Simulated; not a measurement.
# Charge state 0 of O_i (8-fold void) in Al2O3 (R-3c), part 2 of 2

Wanted: the geometry of O_i (8-fold void) at charge 0 in Al2O3 (R-3c), and the states that it brings. We take a cell of 80 host atoms with 1 O put in.

Plane-wave PAW DFT, PBEsol; relaxation and single points of a defect supercell.

So far: The starting structure; Relaxation, PBEsol.

## Step 2: Relaxation, PBEsol (continued)

Level of this step: plane-wave PAW DFT, PBEsol; relaxation of all atoms of a defect supercell.

Relaxation path:

```csv
step,energy less that of the first step (eV),largest force component (eV/Å)
1,0.0000,3.2428
2,-2.3837,1.2790
3,-3.3389,0.1457
4,-3.3515,0.0684
5,-3.3530,0.0090
```

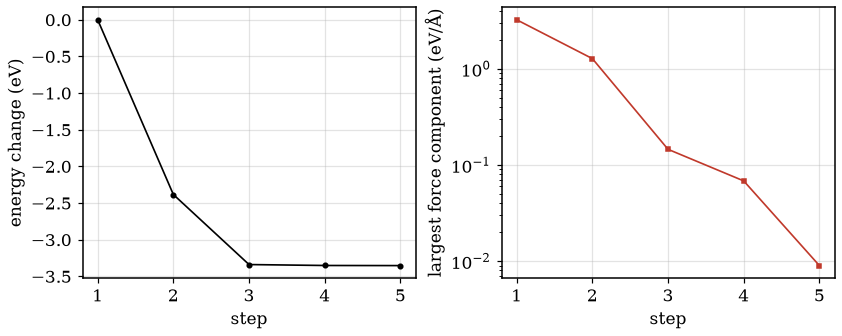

Energy and largest force along the relaxation.

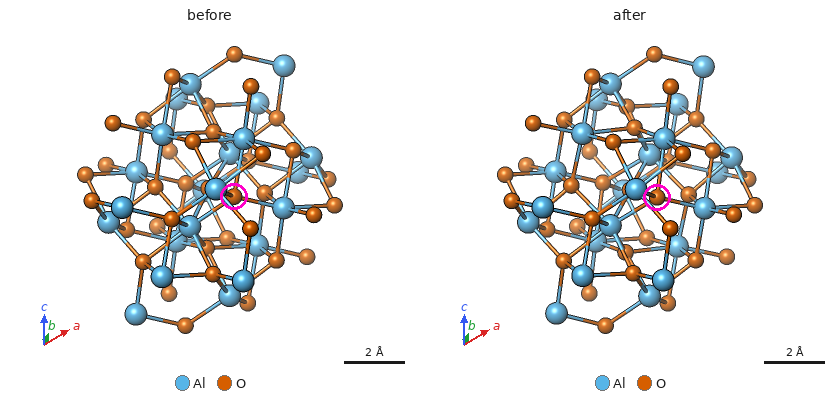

Before and after: the atoms that start within 5 Å of the centre. O59, which moves most, is ringed if it is among them.

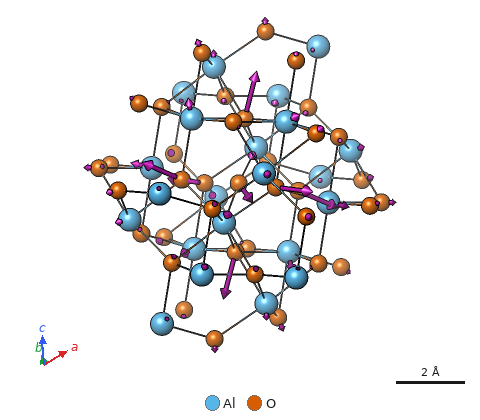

Displacements in the relaxation from the typed sites near the centre, exaggerated, the mean shift taken out; the longest in the cell stands for 0.17 Å.

The atoms that moved most (Å, from the sites as typed, ahead of the random displacement, the mean shift of all atoms taken out):

```csv
atom,dx,dy,dz,length
O59,0.156,0.026,-0.069,0.173
O47,0.101,-0.121,0.069,0.172
O28,-0.155,-0.028,0.069,0.172
O10,-0.054,-0.149,-0.068,0.172
O36,-0.102,0.120,-0.068,0.172
O75,0.053,0.146,0.068,0.170
O81,0.005,0.076,-0.002,0.076
Al1,0.014,-0.047,0.012,0.051
```

The largest force component ends at 0.0090 eV/Å, within the tolerance of 0.02 eV/Å. The energy fell by 3.35 eV, counted from the randomly displaced start.

Neighbours of O81 at the end:

```csv
atom,distance (Å)
Al12,1.879
Al63,1.882
O10,2.148
O36,2.149
O59,2.149
O75,2.149
O47,2.151
O28,2.151
```

## Step 3: Single point on the relaxed structure

The relaxed structure is kept and the sampling changed to a 2×2×2 shifted mesh. This run also reports how far each state near the gap is spread, and the spin density at the nuclei.

The sampling is now a 2×2×2 shifted mesh.

The input, q0_M2.point/input.yaml:

```yaml
crystal:
  checkpoint: "../q0_M2.relax.run"
  host: checkpoint
basis:
  ecutwfc: 420
  xc_grid: 2
hamiltonian:
  xc: pbesol
kpoints:
  mp_grid: { grid: [2, 2, 2], shift: [0.5, 0.5, 0.5] }
magnetization:
  spin_polarized: true
  initial_magnetization: 2
  spin_locking: { lock_magnetization: hard }
scf:
  occupations: { method: fermi_dirac, width: 0.01 }
  max_iter: 80
output:
  forces: true
  eigenvalues: true
  charged_corrections:
    epsilon: [3.3, 3.3, 3.26]
    static_epsilon: [9.72, 9.72, 11.81]
    defect_position: [0.494839, 0.495925, 0.009237]
  eigenstates: { localisation: true }
  populations: true
  efg: {}
  band_densities: [{ bands: [v1, v1] }, { bands: [c1, c1] }]
  write_density: true
  write_potential: true
  volumetric_format: npy
checkpoint:
  read: "../q0_M2.relax.run"
  write: "../q0_M2.point.run"
  compress: false
  write_wavefunctions: false
  write_every: 100000
```

Started as:

```sh
> dft run input.yaml --threads 8 --pin off --max-ram 22609MiB --backend cpu --events-out ev --progress --plain --runs-dir out
```

Numbers of over 12 decimals in the logs are rounded to 6 here.

What it wrote:

```text
[...]
crystal.checkpoint: the structure is that of <dir>, a `relax` run, at its step 5: its result, under pbesol at a charge of 0 e; 81 atoms read, 0 with a starting moment; crystal.structure_sha256 for this input is
[...]
Crystal: 81 atoms, lattice volume = 684.980 Å³
Basis set: ecut = 420 eV, 13367 PW (Γ), exchange–correlation on 144×144×144 points (8 copies of the dense FFT grid, shifted against one another)
Bands: 277, of which v1, the nominal top of the filled ones, is band 195 counted from 1 (194 counted from 0)
Symmetry: 1 space group operations
[...]
k-points: 4 of 8 (time reversal used)
[...]
Stability of the state it starts from, as read at its close in the collinear treatment: not read negative (Ritz values of 1 − χ₀K, real part plus size of imaginary part, from 0.92 to 1.4, by its mixing steps under no symmetry); [...]
Starting moments: Σ|m| = 2 μB on 81 of 81 sites; this step starts from the density that it was given
[...]
iter 1 solved again at ethr=2.90e-7 eV; its pass at ethr=3.10e-3 eV (dr2=1.13e-3 eV) is discarded
[...]
SCF iter   7: F=-44383.747603 eV  HF=-44383.747603 eV  |F-HF|=1.67e-9  |Δ(HF+E_count)|=   1.63e-8  Δρ=7.10e-7 (↑5.97e-7 ↓7.10e-7)  dr2=9.49e-9  dr2_m=5.93e-10  M=2.000 μB ∫|m|=2.138 μB  ethr=2.56e-11  ⟨swp⟩=12.0  Hψ=13102  notcnv=0
SCF 1 converged in 7 iterations: F = -44383.747603 eV  dr2 = 9.49e-9
[...]
SCF converged after 7 iterations
[...]
Magnetization: 2.0000 μB (196.0000 up, 194.0000 down)
Absolute magnetization: 2.1392 μB (∫|ρ↑−ρ↓|, with the PAW one-centre terms)
[...]
Per-site moments (μB) at R_I (Å): [(-0.000331434, 0.763653), (0.000804784, 0.761677), (-1.3387902014105387e-5, 0.766632), [... 78 left out ...]
Free energy (F): -44383.747603 eV
[...]
Internal energy: -44383.747603 eV  (E = F + TS)
E sigma→0 (E₀):  -44383.747603 eV
Fermi energy:    9.219553 (↑ 11.198520, ↓ 9.219553) eV
[...]
--- Forces (eV/Å), atoms counted from 1 ---
  atom   1  Al    -0.00117925    -0.00714539     0.00232157
  atom   2  Al    -0.00519230     0.00183093    -0.00438472
  [... 7 atoms left out ...]
  atom  10  O      0.00890022     0.02696583    -0.01656300
  [... 1 atom left out ...]
  atom  12  Al    -0.00292528    -0.00464949    -0.00181777
  [... 15 atoms left out ...]
  atom  28  O      0.03023977     0.00388760     0.01535109
  [... 7 atoms left out ...]
  atom  36  O      0.02456524    -0.01988367    -0.01616777
  [... 10 atoms left out ...]
  atom  47  O     -0.02146808     0.02166369     0.01256007
  [... 11 atoms left out ...]
  atom  59  O     -0.02970643    -0.00552862    -0.01234007
  [... 3 atoms left out ...]
  atom  63  Al     0.00318876    -0.00310138     0.00563423
  [... 11 atoms left out ...]
  atom  75  O     -0.00567118    -0.02536765     0.01405442
  [... 5 atoms left out ...]
  atom  81  O     -0.00153352    -0.00227476     0.00403495
  max |Σ_I F_I| component: 9.70e-7 eV/Å
--- PAW observables at the nuclei: V_zz in 10²¹ V/m², potentials from the cell's mean, atoms counted from 1 ---
  atom   1  Al V_zz =    -0.544616   η = 0.7780   by run symmetry: allowed
            electrostatic potential = -1231.556007 V   contact ρ = 10037.016971 e/Å³   contact ρ_s (e/Å³): all electrons -0.008002, valence -0.008083
  [... 16 lines on atoms farther from the defect left out ...]
  atom  10  O  V_zz =    +2.325770   η = 0.8459   by run symmetry: allowed
[...]
atom  12  Al V_zz =    -1.096066   η = 0.0042   by run symmetry: allowed
[...]
atom  28  O  V_zz =    +2.360728   η = 0.8772   by run symmetry: allowed
[...]
atom  36  O  V_zz =    +2.345543   η = 0.8552   by run symmetry: allowed
[...]
atom  47  O  V_zz =    +2.357033   η = 0.8703   by run symmetry: allowed
[...]
atom  59  O  V_zz =    +2.349869   η = 0.8582   by run symmetry: allowed
[...]
atom  63  Al V_zz =    -1.052431   η = 0.0040   by run symmetry: allowed
[...]
atom  75  O  V_zz =    +2.339184   η = 0.8603   by run symmetry: allowed
[...]
atom  81  O  V_zz =   -14.265539   η = 0.0015   by run symmetry: allowed
[...]
--- Band table (eV; the first three rows and the last of 8) ---
[...]
[... further k-points left out ...]
--- Löwdin populations: 81 sites ---
  site symbol       q [e]    m [muB]
     0     Al      1.7357    -0.0042
     1     Al      1.7345     0.0010
  [... 7 atoms left out ...]
     9      O      6.7288     0.1321
  [... 1 atom left out ...]
    11     Al      1.7400    -0.0196
  [... 15 atoms left out ...]
    27      O      6.7304     0.1283
  [... 7 atoms left out ...]
    35      O      6.7293     0.1310
  [... 10 atoms left out ...]
    46      O      6.7299     0.1292
  [... 11 atoms left out ...]
    58      O      6.7297     0.1302
  [... 3 atoms left out ...]
    62     Al      1.7401    -0.0195
  [... 11 atoms left out ...]
    74      O      6.7295     0.1304
  [... 5 atoms left out ...]
    80      O      6.2794     1.2103
  spilling = 0.008053 (of n_electrons = 390.000000)
--- Band densities, each state counted as filled ---
  window                                       electrons  max residual (eV)  cut levels
  bands: [v1, v1]                    1.000000 + 1.000000             1.7e-4           0
  bands: [c1, c1]                    1.000000 + 1.000000             1.7e-4           0
```

Wall time 87 s (8 threads of Arm Neoverse V2, shared host); peak memory 6.6 GiB; 9.7 min of CPU time.

In the SCF lines HF is the Harris–Foulkes energy and dr2 the Hartree energy of the density residual, in eV; the loop may stop once dr2 is under the threshold and the program's other checks hold. Hψ counts applications of the Hamiltonian.

Under PBEsol at a 2×2×2 shifted mesh the largest force component on this structure is 0.03 eV/Å.

States next to the filling edge at the first k-point, on the run's own zero (eigenstates.tsv). The participation number counts the atoms that a state is spread over, of 81; bands count from 0.

```csv
spin,band,energy (eV),occupation,participation,largest share on,share
down,188,7.413,1.00,44.0,O80,0.04
down,189,7.456,1.00,47.6,O49,0.03
down,190,7.457,1.00,47.6,O55,0.03
down,191,7.617,1.00,51.2,O29,0.03
down,192,7.617,1.00,51.2,O55,0.03
down,193,8.614,1.00,7.7,O81,0.29
down,194,9.788,0.00,3.1,O81,0.53
down,195,9.794,0.00,3.1,O81,0.53
down,196,14.085,0.00,79.6,O6,0.01
down,197,15.576,0.00,78.6,O60,0.02
down,198,16.593,0.00,69.1,Al21,0.02
up,190,7.438,1.00,40.2,O25,0.04
up,191,7.582,1.00,48.3,O49,0.03
up,192,7.582,1.00,48.3,O55,0.03
up,193,8.101,1.00,9.9,O81,0.23
up,194,8.317,1.00,5.9,O81,0.33
up,195,8.320,1.00,5.9,O81,0.33
up,196,14.070,0.00,79.7,O6,0.01
up,197,15.561,0.00,78.7,O60,0.02
up,198,16.584,0.00,69.3,Al21,0.02
up,199,16.679,0.00,62.4,O60,0.03
up,200,16.778,0.00,71.4,Al72,0.03
```

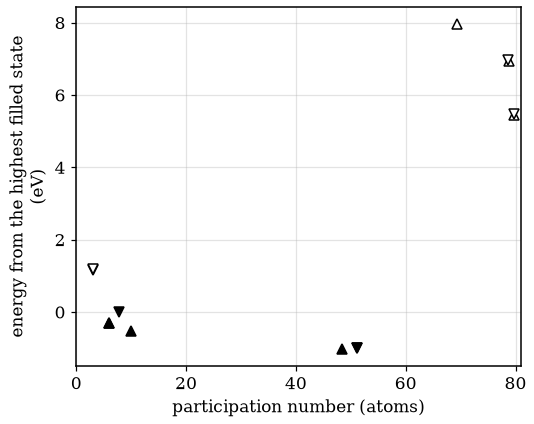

States next to the filling edge at the first k-point: energy against spread. Filled marks are occupied, open marks empty; triangles up and down are the spins.

Under PBEsol at the first k-point of a 2×2×2 shifted mesh, the highest filled state is spin down, spread over 8 of 81 atoms, and the lowest empty one, 1.17 eV above it, is spin down, spread over 3 of 81 atoms.

Valence electrons by atom (Löwdin), nearest atoms first, with the excess over far atoms of the same element, which can also hold differences between inequivalent host sites (the log counts sites from 0):

```csv
atom,distance from the centre (Å),electrons,excess
O81,0.08,6.279,-0.499
Al63,1.87,1.740,0.006
Al12,1.89,1.740,0.006
O47,2.09,6.730,-0.049
O10,2.09,6.729,-0.050
O28,2.15,6.730,-0.048
O59,2.16,6.730,-0.049
O75,2.20,6.729,-0.049
```

The largest moments in the atoms' spheres: O81 1.06, O10 0.12, O36 0.12, O75 0.12, O59 0.11, O47 0.11 μB.

Contact couplings A = (2/3) μ0 ge μB gN μN ρs / (2S h), for each element's most abundant magnetic isotope:

```csv
atom,isotope,distance from the centre (Å),contact spin density (e/Å³),A (MHz)
O81,17O,0.08,0.361,-16.2
Al12,27Al,1.89,-0.175,-15.1
Al63,27Al,1.87,-0.173,-14.9
O10,17O,2.09,0.237,-10.7
O75,17O,2.20,0.234,-10.5
O36,17O,2.21,0.234,-10.5
O59,17O,2.16,0.232,-10.4
O47,17O,2.09,0.231,-10.4
O28,17O,2.15,0.229,-10.3
Al23,27Al,3.67,0.0188,1.6
```

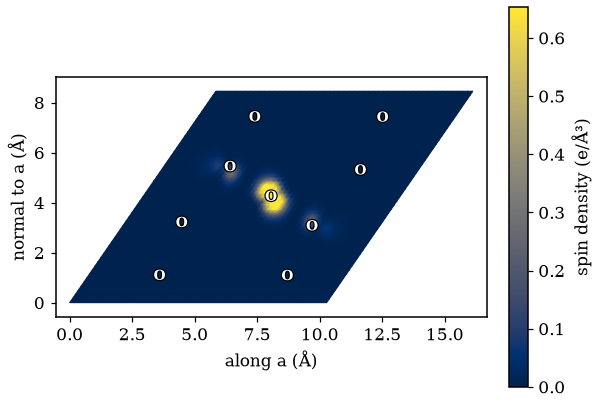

Spin density in the ac plane at fractional y = 0.496, through the centre, with atoms of O within 0.45 Å of it.

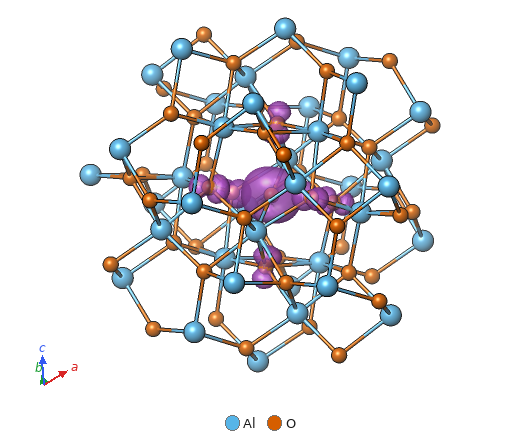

Surface of spin density = 0.078 e/Å³, which holds about 70 % of the integral of its size. Atoms within 5.5 Å of the centre are drawn.

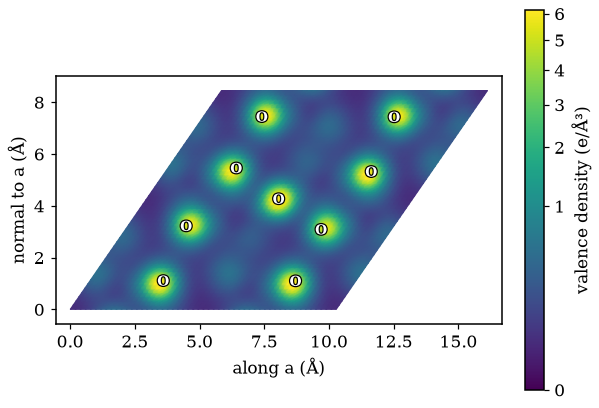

Valence density in the ac plane at fractional y = 0.496, through the centre, with atoms of O within 0.45 Å of it. It is the smooth field of the valence electrons, not physical close to the nuclei. The colour scale is stretched toward low values.

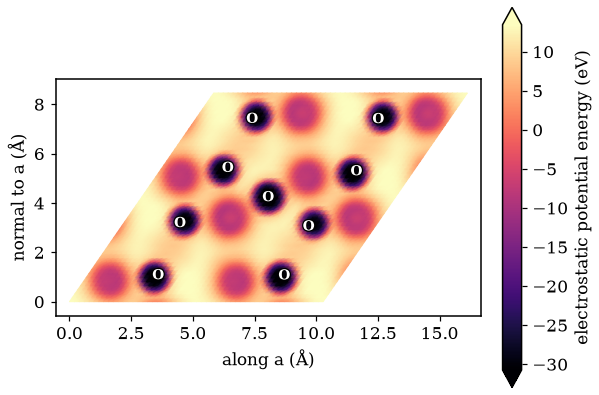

Electrostatic potential energy in the ac plane at fractional y = 0.496, through the centre, with atoms of O within 0.45 Å of it. With pseudopotentials it is smooth inside the atoms' cores, unlike the true potential.

From the caveats of place-levels on the PBEsol run of this state at a 2×2×2 shifted mesh, each cut to its opening words:

- charge 0 (2 μB): its displacements don't fall off away from the defect: farther atoms stand 0.013 Å off the host's places

## Step 4: What came out

| Item | Value |
| --- | --- |
| charge | 0 |
| total moment | 2.00 μB, locked in the input |
| energy over the lowest state of this charge, uncorrected | 1.77 eV |
| energy gained in the first finished relaxation of this state as set up | 3.35 eV, from the start as set up |
| largest displacement from the places given at the start | 0.17 Å |
| neighbours of O81 | Al 1.88, Al 1.88, O 2.15, O 2.15, O 2.15, O 2.15, O 2.15, O 2.15 Å |
| highest filled state at the first k-point | spin down, spread over 8 of 81 atoms |
| lowest empty state at the first k-point | 1.17 eV above it, spin down, spread over 3 of 81 atoms |
| largest moment in an atom's sphere | 1.06 μB on O81 |
| largest contact hyperfine coupling | -16.2 MHz (17O, O81) |

In words: At charge 0 the cell relaxes by 3.35 eV from its start (a figure that depends in part on that start) in its first finished relaxation; after the last one (PBEsol) atoms stand up to 0.17 Å from the places given at the start; at the first k-point the highest filled state is spread over 8 of 81 atoms and the lowest empty one lies 1.17 eV above it. place-levels (PBEsol) holds charge 0 at 0 μB (lowest) and 2 μB (1.77 eV over the lowest), and puts (+1/0) at 0.37 eV and (0/−1) at 4.07 eV (no change of the lowest state) above the valence top, with a gap of 6.03 eV. Another run of this charge, with another spin or start, lies 1.77 eV lower under PBEsol at a 2×2×2 shifted mesh, so this is not the ground state. The energy fell by 3.353 eV from the randomly displaced start; against the sites as typed, O59 ends farthest off, by 0.17 Å, once the mean shift is taken out. Keep in mind: PBEsol makes the gap too small and tends to spread out bound carriers.

[Logs are printed without paths, hosts, clocks, repeated set-up lines and the standing remarks that a program may print on its own settings, such as how far it seeks lower states.]

[Hosts, paths, dates, database ids (printed as entryN), source tags and the programs' standing remarks are cut or masked in the printed files.]

[A defect's name tells the site on which it was built; relaxed atoms can leave that site.]

[For some hosts the program warned that the k-mesh of the response run may be too coarse for force constants and the static dielectric constant; such warnings are not shown here.]
